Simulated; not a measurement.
CBCl2NO: single-point calculation

System: CBCl2NO (BCl2(NCO)).
Method: RHF-CCSD(T), frozen core/def2-TZVPP.

The geometry comes from this level: r2SCAN-D4/def2-SVP.

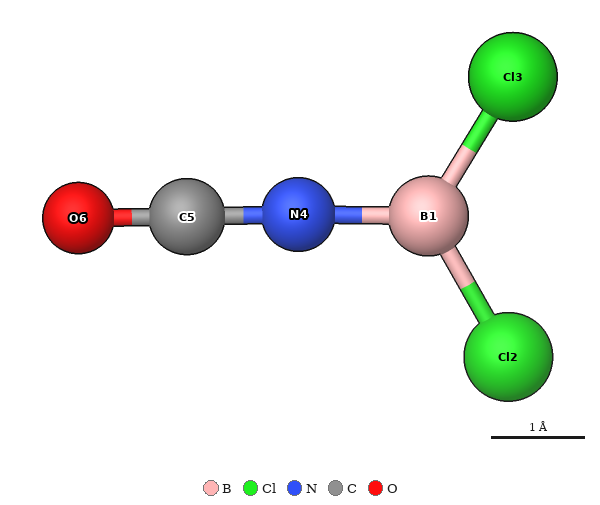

**Figure 1.** The structure as given in the input (ball-and-stick view, seen at a tilt; atoms are numbered from 1 in the order of the input). Bond lengths as drawn: B–Cl 1.76 Å, B–N 1.40 Å, C–N 1.20 Å and C–O 1.17 Å.

## Key numbers

- outcome: converged
- total energy: −30264.6497 eV
- mean-field energy: −30234.5919 eV
- CCSD correlation: −28.6290 eV
- (T) correction: −1.4287 eV
- T1 diagnostic: 0.015
- SCF solution under orbital rotations: stable
- HOMO: −12.37 eV
- LUMO: 1.85 eV
- hardware: 4 threads of Arm Neoverse V2, 95 GiB of memory available, shared host
- wall time: 74 s (CPU time 4.9 min)
- peak memory: 2.8 GiB

## Input file
```yaml
crystal:
  periodic: [false, false, false]
  atoms:
    - {symbol: B, position_ang: [0.495418, 0.869007, -0.002490]}
    - {symbol: Cl, position_ang: [2.252549, 0.859574, 0.036984]}
    - {symbol: Cl, position_ang: [-0.359023, 2.403957, -0.041329]}
    - {symbol: N, position_ang: [-0.218694, -0.336660, -0.002764]}
    - {symbol: C, position_ang: [-0.799796, -1.388070, 0.002391]}
    - {symbol: O, position_ang: [-1.370453, -2.407819, 0.007208]}
basis:
  gaussian: {orbitals: def2-TZVPP, initial_orbitals: start.molden}
correlation: {method: ccsd_t}
scf: {omitted_lower_state_checks: [starts]}
output: {orbitals: {seedname: orbitals}}
```

Command:
```bash
dft run in.yaml --threads 4 --pin off --events-out ev --progress --plain --max-ram 3916MiB
```

## Output
```
Functional definition: HF
  name "HF"
  cite "Fock, Z. Phys. 61, 126 (1930) doi:10.1007/BF01340294"
  parent pbe
  exchange = exact_x
  correlation = 0
these checks for a lower state are left out or cut short: starts
1303 factors; integrals over basis functions are off by at most 1.5e-3 eV
mean field evaluation 1: about -30233.1554 eV, gradient 4.0e1 eV
mean field evaluation 2: about -30234.1758 eV, gradient 1.4e0 eV
mean field evaluation 4: about -30234.5919 eV, gradient 1.6e-2 eV
mean field evaluation 8: about -30234.5919 eV, gradient 2.0e-6 eV
mean field -30234.59192801 eV, -1111.1007596121 hartree, gradient 6.0e-6 eV, S^2 0.000000; 0 other end points of the search recorded, 0 dependent functions left out
14 core orbitals not correlated: weight in the atoms' cores, before any rotation towards them, 1.000 or more for the frozen orbitals, at most 0.000 for the correlated occupied ones
reference -30234.59192801 eV, -1111.1007596121 hartree; 16, 16 occupied and 178, 178 virtual orbitals, 1303 factors
second order -28.02117877 eV of doubles, -0.00000000 eV of singles
cycle   1  -27.73008333 eV  change    2.9e-1 eV  update   1.4e-1
cycle   2  -28.46841381 eV  change   -7.4e-1 eV  update   4.7e-2
cycle   3  -28.65009233 eV  change   -1.8e-1 eV  update   2.1e-2
cycle   4  -28.63604875 eV  change    1.4e-2 eV  update   5.9e-3
cycle   5  -28.62849327 eV  change    7.6e-3 eV  update   2.6e-3
cycle   6  -28.62934768 eV  change   -8.5e-4 eV  update   8.5e-4
cycle   7  -28.62921227 eV  change    1.4e-4 eV  update   3.1e-4
cycle   8  -28.62897453 eV  change    2.4e-4 eV  update   1.0e-4
cycle   9  -28.62900675 eV  change   -3.2e-5 eV  update   4.5e-5
cycle  10  -28.62904265 eV  change   -3.6e-5 eV  update   1.9e-5
```

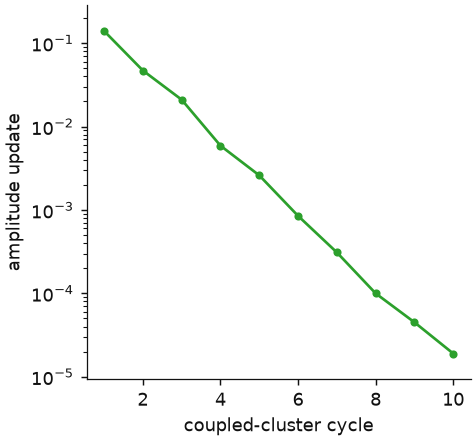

**Figure 2.** Convergence of the coupled-cluster equations: amplitude update against the coupled-cluster cycle. The residual falls at every step.

```
perturbative correction -1.42869477 eV, -0.0525035644 hartree
Total energy: -30264.64966543 eV, -1112.2053610883 hartree
Checks for a lower state left out: starts
```

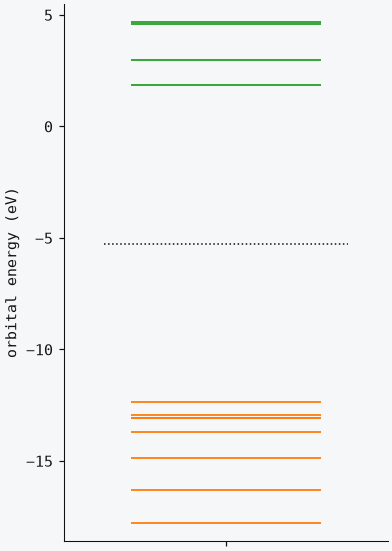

**Figure 3.** Orbital energies near the frontier; the dotted line parts filled from empty levels, and levels within 0.02 eV of each other stand side by side. Highest filled −12.37 eV, lowest empty 1.85 eV, 14.22 eV apart.
